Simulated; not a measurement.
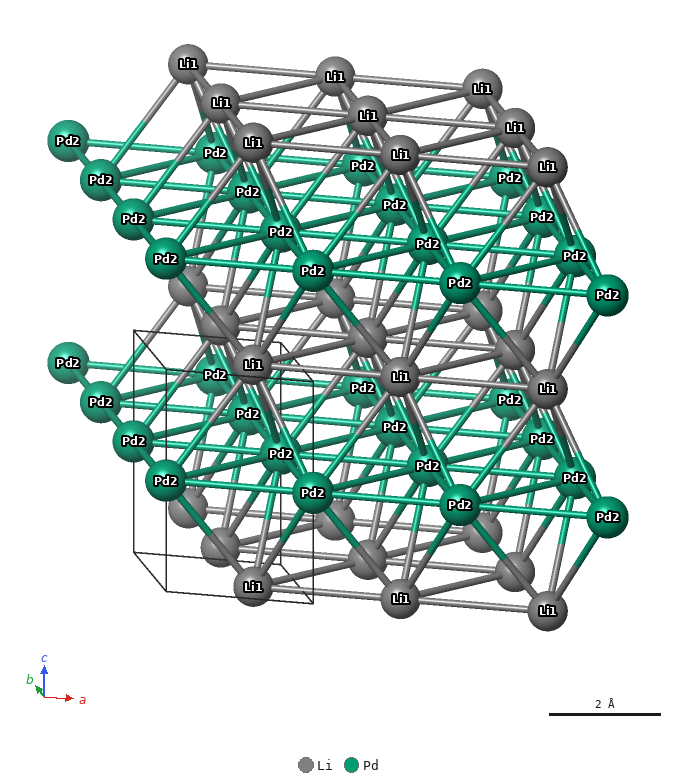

The structure as given in the input (ball-and-stick view of the cell of the calculation, repeated 3 × 3 × 2, seen slightly off an axis; atoms are numbered from 1 in the order of the input).

Run report: LiPd, single-point calculation

LiPd (P-6m2, 2 atoms in the cell), computed with DFT PBE, scalar-relativistic, plane waves, PAW, no spin polarisation.

The structure derives from an entry of the Crystallography Open Database. Figures and captions count atoms from 1; the log counts them from 0 in places.

Input
```yaml
crystal:
  lattice:
    - [2.7979852664, 0.0, 0.0]
    - [-1.3989926332, 2.4231263201, 0.0]
    - [0.0, 0.0, 4.1624416859]
  atoms:
    - { symbol: Li, position: [0.6666666667, 0.3333333333, 0.0] }
    - { symbol: Pd, position: [0.0, 0.0, 0.5] }
basis:
  ecutwfc: 520.0
kpoints:
  mp_grid: { grid: [18, 18, 12] }
hamiltonian:
  xc: pbe
  pseudopotentials: { kind: paw }
scf:
  occupations: { method: gaussian, width: 0.15 }
output:
  forces: true
  stress: true
  eigenvalues: true
```

Machine: 1 thread of Arm Neoverse N1, 98 GiB of memory available, shared host.

Run as:
```bash
dft run input.yaml --threads 1 --pin off --max-ram 2048MiB --backend cpu --events-out ev --progress --plain --runs-dir out
```

What the program printed
```
Engine: dft, aarch64-unknown-linux-gnu
Pseudopotentials: kind: paw
Pseudopotential: Li, paw, valence charge 3, recommended cutoff 420 eV (normal), Li.paw
Pseudopotential: Pd, paw, valence charge 18, recommended cutoff 420 eV (normal), Pd.paw
Functional definition: PBE
  parameter kappa = 0.804
  parameter beta = 0.06672455060314922
  exchange = pbe_x(kappa = kappa, mu = beta*pi^2/3)
  correlation = pbe_c(beta = beta)
Crystal: 2 atoms, lattice volume = 28.221 Å³
Basis set: ecut = 520 eV, 735 PW (Γ), exchange–correlation on 48×48×64 points (8 copies of the dense FFT grid, shifted against one another)
Bands: 15, of which v1, the nominal top of the filled ones, is band 11 counted from 1 (10 counted from 0)
Symmetry: 12 space group operations
Space group: P-6m2 (ITA 187), of the structure as read, at distance tolerance 3.0e-5 Å
k-points: 259 of 3888 (time reversal used)
Non-local potential: Li, projectors of the file, l = 0: 3, l = 1: 2, l = 2: 1
Non-local potential: Pd, projectors of the file, l = 0: 2, l = 1: 2, l = 2: 2, l = 3: 1
PAW form: soft (Blöchl's): semilocal exchange-correlation on the pseudo side does not see the compensation charge
PAW one-centre angular grid: Li, 110 points (default); XC on 64 Gauss nodes
PAW one-centre angular grid: Pd, 590 points (default); XC on 64 Gauss nodes
Initial density: superposition of atomic densities (neutral atoms: chi_scale 0, normalization atom), corrected by the library's trained network
Initial wavefunctions: pseudopotential atomic-orbital guess
Functional: x = pbe(κ = 0.804, μ = 0.2195149727645171), c = pbe(β = 0.06672455060314922)
SCF iter   1: F=—  HF=-7178.420853 eV  |F-HF|=—  |Δ(HF+E_count)|=         —  Δρ=2.44e-3  dr2=1.47e-3  ethr=1.77e-3  ⟨swp⟩=5.0  Hψ=20313  notcnv=0
preconditioner: auto → none  [metal: Δε(μ)=0.023 eV  Ē_g=10.113 eV  σ=0.150 eV  W_gap=0.08  n_scr=8 (ndim 8)  ℏωp=23.2 eV  f_vac=0.000  D(μ)=0.78/eV (n_scr^D=2)  sad-step TF]
SCF iter   2: F=—  HF=-7178.420959 eV  |F-HF|=—  |Δ(HF+E_count)|=   1.06e-4  Δρ=1.43e-3  dr2=6.26e-4  ethr=6.99e-6  ⟨swp⟩=1.1  Hψ=6088  notcnv=0
SCF iter   3: F=—  HF=-7178.420938 eV  |F-HF|=—  |Δ(HF+E_count)|=   2.09e-5  Δρ=3.01e-4  dr2=3.33e-5  ethr=2.98e-6  ⟨swp⟩=1.0  Hψ=3821  notcnv=0
SCF iter   4: F=—  HF=-7178.420925 eV  |F-HF|=—  |Δ(HF+E_count)|=   1.29e-5  Δρ=7.86e-5  dr2=5.88e-7  ethr=1.58e-7  ⟨swp⟩=2.2  Hψ=4985  notcnv=0
iter 5 did not close the SCF: its close was put off for the readings that it lacked (scf_convergence_deferred on its scf_iter line)
SCF iter   5: F=-7178.420925 eV  HF=-7178.420925 eV  |F-HF|=6.95e-8  |Δ(HF+E_count)|=   2.10e-7  Δρ=1.99e-5  dr2=7.94e-8  ethr=2.80e-9  ⟨swp⟩=2.0  Hψ=6524  notcnv=0
SCF iter   6: F=-7178.420925 eV  HF=-7178.420925 eV  |F-HF|=3.49e-10  |Δ(HF+E_count)|=   1.56e-8  Δρ=2.81e-6  dr2=1.08e-9  ethr=3.78e-10  ⟨swp⟩=3.2  Hψ=14645  notcnv=0
SCF 1 converged in 6 iterations: F = -7178.420925 eV  dr2 = 1.08e-9
  greatest PAW one-centre occupation: 1.000 electrons in one spin orbital (limit 2), on the Li atom at site 0 (counted from 0), in its partial waves of l = 0
SCF converged after 6 iterations
Free energy (F): -7178.420925 eV
Harris-Foulkes:  -7178.420925 eV  (|F-HF|=3.49e-10)
Internal energy: -7178.412001 eV  (E = F + TS)
E sigma→0 (E₀):  -7178.416463 eV
Entropy (-TS):   -0.008924 eV (-4.462 meV/atom)
Fermi energy:    11.429813 eV
--- Per-component energies (eV) ---
  E_band       = -344.891453
  E_kinetic    = 537.935770
  E_local      = -2746.997834  (includes V_loc(G=0)·N_el)
  E_nonlocal   = 183.415708
  E_hartree    = 1124.965825
  E_xc         = -179.949581
  E_vxc        = -226.106366  (∫ρ·V_xc dr)
  E_paw        = -3771.644807  (= ΣΔE_a)
  E_vpaw       = -343.071815  (= ΣTr[D̂ρ^β])
  E_aug_tail   = -0.000025  (compensation charges beyond the density's cutoff)
  E_ewald      = -2326.137059
  E_smearing   = -0.008924  (= −TS)
  E_closure    = -0.000000  (closes the sum)
  Σ components = -7178.420925   (vs F -7178.420925, Δ=0.00e0)
--- Forces (eV/Å), atoms counted from 1 ---
  atom   1  Li     0.00000000     0.00000000    -0.00000000
  atom   2  Pd    -0.00000000    -0.00000000     0.00000000
  max |Σ_I F_I| component: 2.31e-17 eV/Å
--- Stress (GPa, compression-positive) ---
       -0.003123       0.000000      -0.000000
        0.000000      -0.003123       0.000000
       -0.000000       0.000000       0.060507
  P = ⅓ Tr σ = 0.0181 GPa (0.181 kbar)
--- Band table (eV; the first three rows and the last of 259) ---
  k-point 0: bands = ["-72.5615", "-38.2784", "-38.1611", "-38.1611", "-34.1754", "5.6789", "7.6969", "8.9853", "8.9853", "10.3917", "10.3917", "12.7752", "19.0087", "27.5675", "27.5675"]
  k-point 1: bands = ["-72.5615", "-38.2787", "-38.1611", "-38.1611", "-34.1751", "5.7081", "7.7239", "8.9862", "8.9862", "10.3882", "10.3882", "12.5524", "19.3135", "27.5766", "27.5766"]
  k-point 2: bands = ["-72.5615", "-38.2794", "-38.1611", "-38.1611", "-34.1743", "5.7885", "7.8108", "8.9888", "8.9888", "10.3788", "10.3788", "11.9904", "20.1206", "27.5926", "27.5926"]
  k-point 258: bands = ["-72.5288", "-38.3465", "-38.3455", "-38.2408", "-34.1368", "8.2757", "8.6141", "8.6888", "8.9078", "9.8638", "14.4332", "16.9287", "17.4521", "18.4893", "18.7256"]
```

Results in brief

| quantity | value |
| --- | --- |
| outcome | converged |
| space group (tolerance 0.01 Å) | P-6m2 (187) |
| electrons treated | 21 |
| free energy | −7178.4209 eV |
| Fermi energy | 11.430 eV |
| gap on the k-point mesh | none (metallic) |
| pressure | 0.02 GPa |
| largest force (length of the vector) | under 0.001 eV/Å |
| wall time | 22 s |
| peak memory | 0.43 GiB |
